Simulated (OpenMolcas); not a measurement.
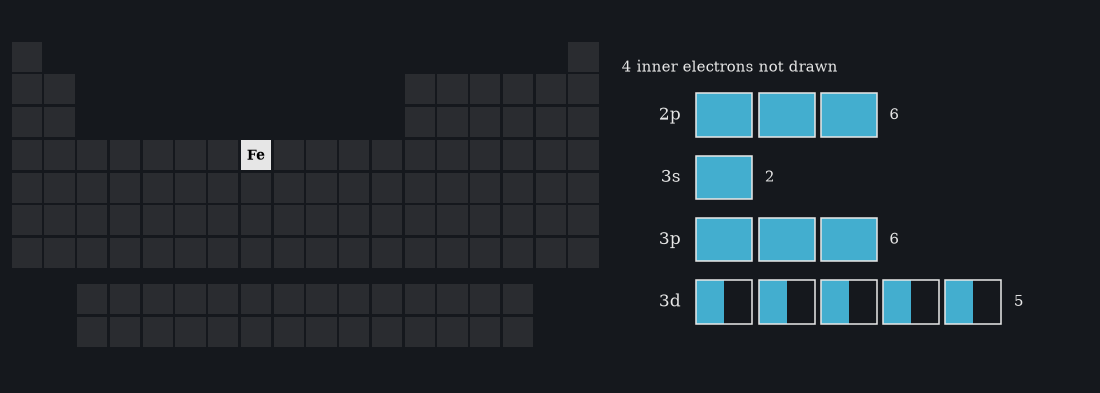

Left, the place of iron in the periodic table; right, the outer shells of the leading configuration of the lowest level: a box for each of the 2l + 1 orbitals, shaded by the share of the shell that is filled, with the electron count at the right.

**Multiconfigurational calculation for Fe³⁺**

- system: Fe³⁺, among 3 point charges of −3 e at 1.82 Å, trigonal planar (D3h), whose field is part of the energies.
- method: state-averaged SS-CASPT2, IPEA shift 0.25, imaginary shift 0.1 hartree, closed shells 3s 3p correlated, active space 5 electrons in the shell 3d, basis ANO-RCC-VDZP, DKH2 scalar Hamiltonian, spin-orbit coupling by RASSI with atomic mean-field integrals (OpenMolcas)

### The input
```
&GATEWAY
Coord
1

Fe 0.0 0.0 0.0
Basis=ANO-RCC-VDZP
Group=NoSym
NoMove
AngMom=0.0 0.0 0.0
AMFI
XField
3 Angstrom 0
1.820000 0.000000 0.000000 -3.000000
-0.910000 1.576166 0.000000 -3.000000
-0.910000 -1.576166 0.000000 -3.000000
&SEWARD
&RASSCF
FileOrb=start.orb
Symmetry=1
Spin=6
nActEl=5 0 0
Inactive=9
Ras2=5
CIRoot=1 1 1
SDav=1
CIMx=300
Iter=120 100
PrWF=0.3
OrbListing=Nothing
MaxOrb=0
>>> COPY $Project.JobIph JOB001
&RASSCF
FileOrb=start.orb
Symmetry=1
Spin=4
nActEl=5 0 0
Inactive=9
Ras2=5
CIRoot=24 24 1
SDav=24
CIMx=300
Iter=120 100
PrWF=0.3
OrbListing=Nothing
MaxOrb=0
>>> COPY $Project.JobIph JOB002
&RASSCF
FileOrb=start.orb
Symmetry=1
Spin=2
nActEl=5 0 0
Inactive=9
Ras2=5
CIRoot=75 75 1
SDav=75
CIMx=300
Iter=120 100
PrWF=0.3
OrbListing=Nothing
MaxOrb=0
>>> COPY $Project.JobIph JOB003
&RASSI
NrOfJobIphs=3 1 24 75
1
1 2 3 4 5 6 7 8 9 10 11 12 13 14 15 16 17 18 19 20 21 22 23 24
1 2 3 4 5 6 7 8 9 10 11 12 13 14 15 16 17 18 19 20 21 22 23 24 25 26 27
28 29 30 31 32 33 34 35 36 37 38 39 40 41 42 43 44 45 46 47 48 49 50 51
52 53 54 55 56 57 58 59 60 61 62 63 64 65 66 67 68 69 70 71 72 73 74 75
IphNames
JOB001
JOB002
JOB003
EJob
SpinOrbit
DIPRint=1.0
SOCoupling=1000.0
Subsets=2
Property=9
'ANGMOM' 1 'ANGMOM' 2 'ANGMOM' 3 'MLTPL  1' 1 'MLTPL  1' 2 'MLTPL  1' 3
'AMFI' 1 'AMFI' 2 'AMFI' 3
SOProperty=3
'ANGMOM' 1 'ANGMOM' 2 'ANGMOM' 3
>>> COPY JOB001 $Project.JobIph
&CASPT2
Multistate=1 1
Frozen=5
IPEA=0.25
Imaginary=0.1
MaxIter=60
WThr=0.0 0.3 0.05
PrWF=0.5
NoMix
>>> COPY JOB002 $Project.JobIph
&CASPT2
Multistate=24 1 2 3 4 5 6 7 8 9 10 11 12 13 14 15 16 17 18 19 20 21 22
23 24
NoMult
Frozen=5
IPEA=0.25
Imaginary=0.1
MaxIter=60
WThr=0.0 0.3 0.05
PrWF=0.5
NoMix
>>> COPY JOB003 $Project.JobIph
&CASPT2
Multistate=75 1 2 3 4 5 6 7 8 9 10 11 12 13 14 15 16 17 18 19 20 21 22
23 24 25 26 27 28 29 30 31 32 33 34 35 36 37 38 39 40 41 42 43 44 45 46
47 48 49 50 51 52 53 54 55 56 57 58 59 60 61 62 63 64 65 66 67 68 69 70
71 72 73 74 75
NoMult
Frozen=5
IPEA=0.25
Imaginary=0.1
MaxIter=60
WThr=0.0 0.3 0.05
PrWF=0.5
NoMix
```

The file start.orb holds starting orbitals from an earlier step. A driver script formed the levels outside the program, from RASSI's spin-orbit matrix and the CASPT2 energies (for multi-state variants, the effective Hamiltonian), averaged over the components of each term or state. The log and the time are those of the CASPT2 step.

Launched with:
```bash
OMP_NUM_THREADS=1 MOLCAS_MEM=1689 MOLCAS_PROJECT=a pymolcas a.inp > a.log  # once for each step of the input, in one work folder
```

### Output (extracts)
```
--- CASPT2 ---
Orbital specifications:
      -----------------------

      Symmetry species                           1
                                                 a
      Frozen orbitals                            5
      Inactive orbitals                          4
      Active orbitals                            5
      Secondary orbitals                        20
      Deleted orbitals                           0
      Number of basis functions                 34
Type of calculation                        SS-CASPT2
      Fock operator                              state-specific
      IPEA shift                                 0.25
      Real shift                                 0.00
      Imaginary shift                            0.10
      The input orbitals will be transformed to quasi-canonical
Reference energy:       -1277.3544557140
      E2 (Non-variational):      -0.2687418023
      Shift correction:          -0.0001140853
      E2 (Variational):          -0.2688558876
      Total energy:           -1277.6233116016
      Residual norm:              0.0000004148
      Reference weight:           0.95792
      Contributions to the CASPT2 correlation energy
      Active & Virtual Only:         -0.0548429354
      One Inactive Excited:          -0.1371414078
      Two Inactive Excited:          -0.0767574591
::    CASPT2 Root  1     Total energy:  -1277.62331160
--- CASPT2 ---
Orbital specifications:
      -----------------------

      Symmetry species                           1
                                                 a
      Frozen orbitals                            5
      Inactive orbitals                          4
      Active orbitals                            5
      Secondary orbitals                        20
      Deleted orbitals                           0
      Number of basis functions                 34
Type of calculation                        SS-CASPT2
      Fock operator                              state-specific
      IPEA shift                                 0.25
      Real shift                                 0.00
      Imaginary shift                            0.10
      The input orbitals will be transformed to quasi-canonical
Reference energy:       -1277.2194238379
      E2 (Non-variational):      -0.2885070157
      Shift correction:          -0.0001353443
      E2 (Variational):          -0.2886423600
      Total energy:           -1277.5080661979
      Residual norm:              0.0000000768
      Reference weight:           0.95249
      Contributions to the CASPT2 correlation energy
      Active & Virtual Only:         -0.0656202931
      One Inactive Excited:          -0.1433222015
      Two Inactive Excited:          -0.0795645211
Reference energy:       -1277.2194238347
      E2 (Non-variational):      -0.2886566913
      Shift correction:          -0.0001344506
      E2 (Variational):          -0.2887911420
      Total energy:           -1277.5082149767
      Residual norm:              0.0000000766
      Reference weight:           0.95246
      Contributions to the CASPT2 correlation energy
      Active & Virtual Only:         -0.0656737817
      One Inactive Excited:          -0.1433826550
      Two Inactive Excited:          -0.0796002547
::    CASPT2 Root  1     Total energy:  -1277.50806620
::    CASPT2 Root  2     Total energy:  -1277.50821498
::    CASPT2 Root  3     Total energy:  -1277.49612022
::    CASPT2 Root  4     Total energy:  -1277.49610749
::    CASPT2 Root  5     Total energy:  -1277.49115768
::    CASPT2 Root  6     Total energy:  -1277.49115711
::    CASPT2 Root  7     Total energy:  -1277.47757702
::    CASPT2 Root  8     Total energy:  -1277.47757756
::    CASPT2 Root  9     Total energy:  -1277.47296574
::    CASPT2 Root 10     Total energy:  -1277.46406641
::    CASPT2 Root 11     Total energy:  -1277.46394871
::    CASPT2 Root 12     Total energy:  -1277.45668188
::    CASPT2 Root 13     Total energy:  -1277.45664925
::    CASPT2 Root 14     Total energy:  -1277.45082168
::    CASPT2 Root 15     Total energy:  -1277.43306652
::    CASPT2 Root 16     Total energy:  -1277.41246800
::    CASPT2 Root 17     Total energy:  -1277.41246678
::    CASPT2 Root 18     Total energy:  -1277.37099045
::    CASPT2 Root 19     Total energy:  -1277.33793755
::    CASPT2 Root 20     Total energy:  -1277.33793707
::    CASPT2 Root 21     Total energy:  -1277.33281094
::    CASPT2 Root 22     Total energy:  -1277.33266281
::    CASPT2 Root 23     Total energy:  -1277.30822568
::    CASPT2 Root 24     Total energy:  -1277.30810221
--- CASPT2 ---
Orbital specifications:
      -----------------------

      Symmetry species                           1
                                                 a
      Frozen orbitals                            5
      Inactive orbitals                          4
      Active orbitals                            5
      Secondary orbitals                        20
      Deleted orbitals                           0
      Number of basis functions                 34
Type of calculation                        SS-CASPT2
      Fock operator                              state-specific
      IPEA shift                                 0.25
      Real shift                                 0.00
      Imaginary shift                            0.10
      The input orbitals will be transformed to quasi-canonical
Reference energy:       -1277.1365997895
      E2 (Non-variational):      -0.2913403194
      Shift correction:          -0.0001548110
      E2 (Variational):          -0.2914951304
      Total energy:           -1277.4280949199
      Residual norm:              0.0000007602
      Reference weight:           0.95081
      Contributions to the CASPT2 correlation energy
      Active & Virtual Only:         -0.0650882028
      One Inactive Excited:          -0.1504047227
      Two Inactive Excited:          -0.0758473939
Reference energy:       -1277.1365997895
      E2 (Non-variational):      -0.2913324996
      Shift correction:          -0.0001546094
      E2 (Variational):          -0.2914871091
      Total energy:           -1277.4280868986
      Residual norm:              0.0000007550
      Reference weight:           0.95082
      Contributions to the CASPT2 correlation energy
      Active & Virtual Only:         -0.0650964069
      One Inactive Excited:          -0.1503973792
      Two Inactive Excited:          -0.0758387135
::    CASPT2 Root  1     Total energy:  -1277.42809492
::    CASPT2 Root  2     Total energy:  -1277.42808690
::    CASPT2 Root  3     Total energy:  -1277.42359318
::    CASPT2 Root  4     Total energy:  -1277.42374184
::    CASPT2 Root  5     Total energy:  -1277.42374496
::    CASPT2 Root  6     Total energy:  -1277.42004585
::    CASPT2 Root  7     Total energy:  -1277.42000419
::    CASPT2 Root  8     Total energy:  -1277.41603689
::    CASPT2 Root  9     Total energy:  -1277.41614611
::    CASPT2 Root 10     Total energy:  -1277.40671732
::    CASPT2 Root 11     Total energy:  -1277.40671775
::    CASPT2 Root 12     Total energy:  -1277.41785970
::    CASPT2 Root 13     Total energy:  -1277.41784065
::    CASPT2 Root 14     Total energy:  -1277.41351055
::    CASPT2 Root 15     Total energy:  -1277.41351531
::    CASPT2 Root 16     Total energy:  -1277.41307118
::    CASPT2 Root 17     Total energy:  -1277.39784710
::    CASPT2 Root 18     Total energy:  -1277.39874408
::    CASPT2 Root 19     Total energy:  -1277.40782402
::    CASPT2 Root 20     Total energy:  -1277.40772771
::    CASPT2 Root 21     Total energy:  -1277.41140743
::    CASPT2 Root 22     Total energy:  -1277.39441686
::    CASPT2 Root 23     Total energy:  -1277.39438036
::    CASPT2 Root 24     Total energy:  -1277.40029369
::    CASPT2 Root 25     Total energy:  -1277.40029398
::    CASPT2 Root 26     Total energy:  -1277.39008512
::    CASPT2 Root 27     Total energy:  -1277.39005720
::    CASPT2 Root 28     Total energy:  -1277.38716006
::    CASPT2 Root 29     Total energy:  -1277.38708712
::    CASPT2 Root 30     Total energy:  -1277.37811296
```

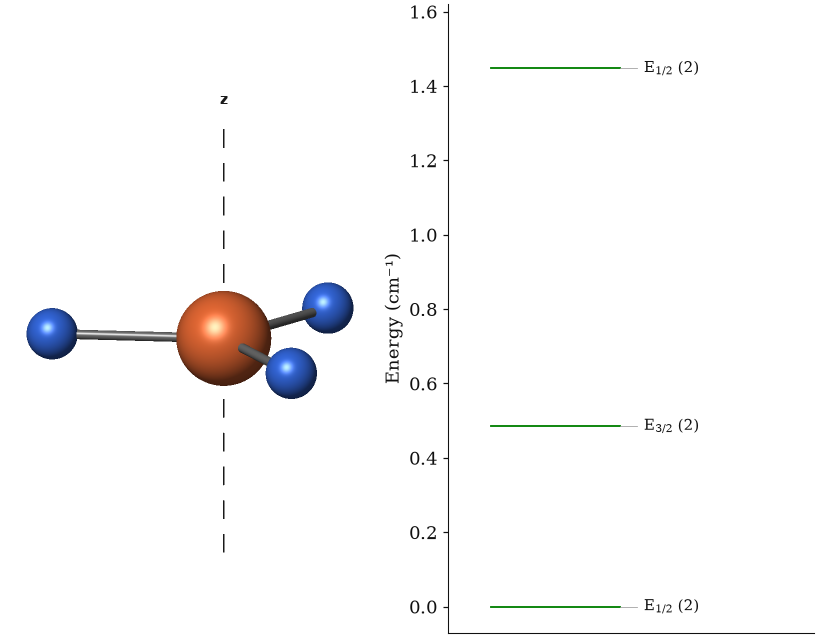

Fe³⁺ (3d⁵) among 3 point charges of −3 e at 1.82 Å, arranged as: trigonal planar (D3h), with its levels. Labels give the representation in O, Td, D4 or D3 as the site allows (double group for half-integer spin) where it could be assigned and, in brackets, the degeneracy; spin-free states, where drawn, share the zero of the spin-orbit levels. The ground level is E₁/₂, a Kramers doublet, 100 % from states of spin multiplicity 6. Its principal g values are 2.00, 6.01 and 6.01, easy-plane. The next level lies at 0.49 cm⁻¹ (E₃/₂).

### Results in brief

- outcome: converged
- energy of the lowest spin-free term: −1277.62331 hartree
- energy of the lowest spin-orbit level: −1277.62346 hartree
- CASPT2 correlation energy: −0.2689 hartree
- largest spread among components of a term: 51.8 cm⁻¹
- lowest reference weight: 0.947
- hardware: 1 thread of Arm Neoverse V2, 24 GiB of memory available, shared host
- wall time: 7.9 s

### Remarks

The components of ²E, which symmetry makes degenerate, are split by 52 cm⁻¹ in CASPT2. This is an artefact; the levels of such states rest on averages and are uncertain by about as much. To bear in mind: point charges lack covalency, field too small at true ligand charges; small active space favours high spin, ground spin may be wrong.
